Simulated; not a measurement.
Run report: CoSi2, single-point calculation

CoSi2 (Fm-3m, 3 atoms in the cell), computed with DFT, PBE, plane waves, PAW, no spin polarisation.

The structure derives from an entry of the Crystallography Open Database.

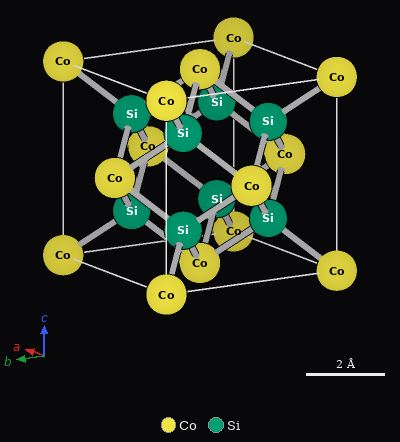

**Figure 1.** The structure (ball-and-stick view of the cell 4 times as large as that of the calculation, set on its symmetry axes, seen at an oblique angle).

The input
```yaml
crystal:
  lattice:
    - [0.0, 2.5841420278, 2.5841420278]
    - [2.5841420278, 0.0, 2.5841420278]
    - [2.5841420278, 2.5841420278, 0.0]
  atoms:
    - { symbol: Co, position: [0.0, 0.0, 0.0] }
    - { symbol: Si, position: [0.25, 0.25, 0.25] }
    - { symbol: Si, position: [0.75, 0.75, 0.75] }
basis:
  ecutwfc: 420
  xc_grid: 1
kpoints:
  mp_grid: { grid: [14, 14, 14] }
hamiltonian:
  xc: pbe
scf:
  occupations: { method: gaussian, width: 0.1 }
output:
  forces: true
  eigenvalues: true
  stress: true
```

Machine: 1 thread of an Arm (aarch64) CPU, shared host.

Command:
```bash
dft run input.yaml --threads 1 --pin off --max-ram 1331MiB --backend cpu --events-out ev --progress --plain --runs-dir out
```

The program's output
```
Engine: dft, aarch64-unknown-linux-gnu
Pseudopotentials: kind: paw
Pseudopotential: Co, paw, valence charge 17, recommended cutoff 420 eV (normal), Co.paw
Pseudopotential: Si, paw, valence charge 4, recommended cutoff 420 eV (normal), Si.paw
Functional definition: PBE
  parameter kappa = 0.804
  parameter beta = 0.06672455060314922
  exchange = pbe_x(kappa = kappa, mu = beta*pi^2/3)
  correlation = pbe_c(beta = beta)
Crystal: 3 atoms, lattice volume = 34.513 Å³
Basis set: ecut = 420 eV, 645 PW (Γ)
Bands: 17, of which v1, the nominal top of the filled ones, is band 13 counted from 1 (12 counted from 0)
Symmetry: 48 space group operations
Space group: Fm-3m (ITA 225), of the structure as read, at distance tolerance 3.3e-5 Å
k-points: 104 of 2744
Non-local potential: Co, projectors of the file, l = 0: 3, l = 1: 2, l = 2: 3, l = 3: 1
Non-local potential: Si, projectors of the file, l = 0: 2, l = 1: 2, l = 2: 2
PAW form: soft (Blöchl's): semilocal exchange-correlation on the pseudo side does not see the compensation charge
PAW one-centre angular grid: Co, 590 points (default); XC on 64 Gauss nodes
PAW one-centre angular grid: Si, 110 points (default); XC on 64 Gauss nodes
Initial density: superposition of atomic densities (neutral atoms: chi_scale 0, normalization atom), corrected by the library's trained network
Initial wavefunctions: pseudopotential atomic-orbital guess
Functional: x = pbe(κ = 0.804, μ = 0.2195149727645171), c = pbe(β = 0.06672455060314922)
SCF iter   1: F=—  HF=-6398.899571 eV  |F-HF|=—  |Δ(HF+E_count)|=         —  Δρ=8.43e-3  dr2=2.42e-2  ethr=1.77e-3  ⟨swp⟩=5.2  Hψ=9099  notcnv=0
preconditioner: auto → Kerker (q_TF=auto, 2.586 Å⁻¹)  [metal: Δε(μ)=0.047 eV  Ē_g=8.945 eV  σ=0.100 eV  W_gap=0.26  n_scr=14 (ndim 8)  ℏωp=26.1 eV  f_vac=0.002  D(μ)=0.95/eV (n_scr^D=8)]
SCF iter   2: F=—  HF=-6398.897493 eV  |F-HF|=—  |Δ(HF+E_count)|=   2.08e-3  Δρ=4.08e-3  dr2=7.23e-3  ethr=9.69e-5  ⟨swp⟩=1.0  Hψ=2600  notcnv=0
SCF iter   3: F=—  HF=-6398.896731 eV  |F-HF|=—  |Δ(HF+E_count)|=   7.62e-4  Δρ=8.36e-4  dr2=2.36e-4  ethr=2.89e-5  ⟨swp⟩=1.6  Hψ=2106  notcnv=0
SCF iter   4: F=—  HF=-6398.896812 eV  |F-HF|=—  |Δ(HF+E_count)|=   8.03e-5  Δρ=2.77e-4  dr2=3.33e-5  ethr=9.43e-7  ⟨swp⟩=2.7  Hψ=2965  notcnv=0
SCF iter   5: F=—  HF=-6398.896824 eV  |F-HF|=—  |Δ(HF+E_count)|=   1.23e-5  Δρ=1.75e-4  dr2=8.87e-6  ethr=1.33e-7  ⟨swp⟩=2.4  Hψ=2556  notcnv=0
SCF iter   6: F=—  HF=-6398.896826 eV  |F-HF|=—  |Δ(HF+E_count)|=   1.99e-6  Δρ=4.01e-5  dr2=5.51e-7  ethr=3.55e-8  ⟨swp⟩=2.2  Hψ=2229  notcnv=0
SCF iter   7: F=—  HF=-6398.896826 eV  |F-HF|=—  |Δ(HF+E_count)|=   1.60e-8  Δρ=2.48e-5  dr2=1.46e-7  ethr=4.00e-10  ⟨swp⟩=5.5  Hψ=6987  notcnv=0
SCF iter   8: F=-6398.896826 eV  HF=-6398.896826 eV  |F-HF|=1.76e-10  |Δ(HF+E_count)|=   1.49e-8  Δρ=1.20e-6  dr2=3.63e-10  ethr=4.00e-10  ⟨swp⟩=4.4  Hψ=6323  notcnv=0
SCF 1 converged in 8 iterations: F = -6398.896826 eV  dr2 = 3.63e-10
  greatest PAW one-centre occupation: 1.000 electrons in one spin orbital (limit 2), on the Co atom at site 0 (counted from 0), in its partial waves of l = 0
```

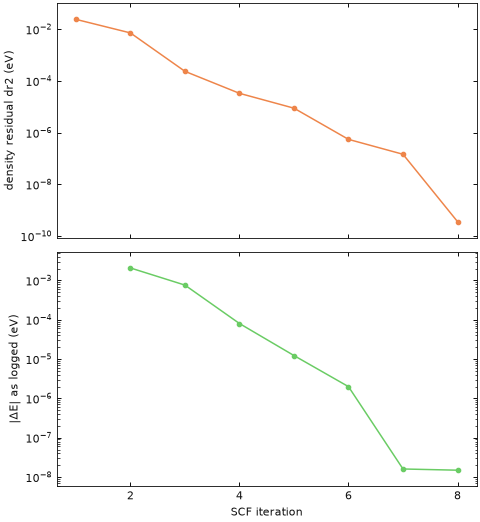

**Figure 2.** Convergence of the self-consistent field: density residual dr2 and size of the energy change against the SCF iteration. The residual falls at every step.

```
SCF converged after 8 iterations
Free energy (F): -6398.896826 eV
Harris-Foulkes:  -6398.896826 eV  (|F-HF|=1.76e-10)
Internal energy: -6398.891984 eV  (E = F + TS)
E sigma→0 (E₀):  -6398.894405 eV
Entropy (-TS):   -0.004842 eV (-1.614 meV/atom)
Fermi energy:    14.717812 eV
--- Per-component energies (eV) ---
  E_band       = -246.525732
  E_kinetic    = 557.157275
  E_local      = -3973.489825  (includes V_loc(G=0)·N_el)
  E_nonlocal   = 503.232825
  E_hartree    = 1737.680148
  E_xc         = -277.593403
  E_vxc        = -309.894846  (∫ρ·V_xc dr)
  E_paw        = -2543.183567  (= ΣΔE_a)
  E_vpaw       = -498.893000  (= ΣTr[D̂ρ^β])
  E_aug_tail   = 0.000162  (compensation charges beyond the density's cutoff)
  E_ewald      = -2402.695600
  E_smearing   = -0.004842  (= −TS)
  E_closure    = 0.000000  (closes the sum)
  Σ components = -6398.896826   (vs F -6398.896826, Δ=0.00e0)
--- Forces (eV/Å), atoms counted from 1 ---
  atom   1  Co    -0.00000000     0.00000000     0.00000000
  atom   2  Si     0.00000000    -0.00000000     0.00000000
  atom   3  Si     0.00000000    -0.00000000    -0.00000000
  max |Σ_I F_I| component: 5.55e-17 eV/Å
--- Stress (GPa, compression-positive) ---
       25.006990      -0.000000       0.000000
       -0.000000      25.006990      -0.000000
       -0.000000      -0.000000      25.006990
  P = ⅓ Tr σ = 25.0070 GPa (250.070 kbar)
--- Band table (eV; the first three rows and the last of 104) ---
  k-point 0: bands = ["-80.2221", "-43.5581", "-43.5581", "-43.5581", "0.7060", "10.1101", "10.1101", "10.1101", "12.4094", "12.4094", "16.5786", "18.1460", "18.1460", "18.1460", "18.5822", "18.5822", "18.5822"]
  k-point 1: bands = ["-80.2221", "-43.5583", "-43.5581", "-43.5581", "0.7903", "9.9392", "10.1406", "10.1406", "12.3823", "12.3823", "16.4445", "17.1444", "17.6525", "17.6525", "19.1343", "19.1343", "19.8184"]
  k-point 2: bands = ["-80.2221", "-43.5589", "-43.5582", "-43.5582", "1.0419", "9.4546", "10.2257", "10.2257", "12.3185", "12.3185", "15.3197", "17.0096", "17.0096", "17.2394", "19.6036", "19.6036", "20.2379"]
  k-point 103: bands = ["-80.2221", "-43.5613", "-43.5607", "-43.5596", "5.9609", "6.4830", "7.7592", "8.4677", "11.9181", "12.2029", "12.4355", "12.9706", "13.8715", "18.2600", "19.4750", "20.1539", "22.2703"]
```

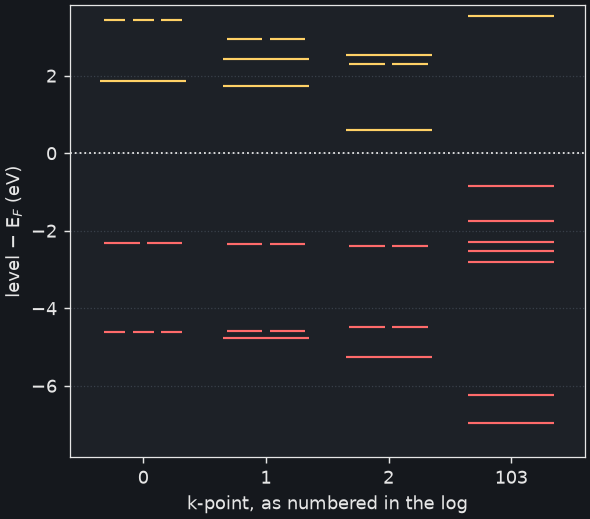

**Figure 3.** Kohn–Sham levels near the Fermi level (dotted) at the few k-points that the log prints; levels within 0.02 eV of each other stand side by side. The system is metallic on the full mesh.

Results in brief

- outcome: converged
- space group (tolerance 0.01 Å): Fm-3m (225)
- electrons treated: 25
- free energy: −6398.8968 eV
- Fermi energy: 14.718 eV
- gap on the k-point mesh: none (metallic)
- pressure: 25.01 GPa
- largest force (length of the vector): under 0.001 eV/Å
- wall time: 5.7 s
- peak memory: 0.33 GiB

Notes

Settings chosen away from the usual ones: basis.xc_grid set to 1. The run has no spin polarisation, so a magnetic state may lie lower. The cell is under a pressure of 25 GPa at this level, so it is not at its equilibrium volume.
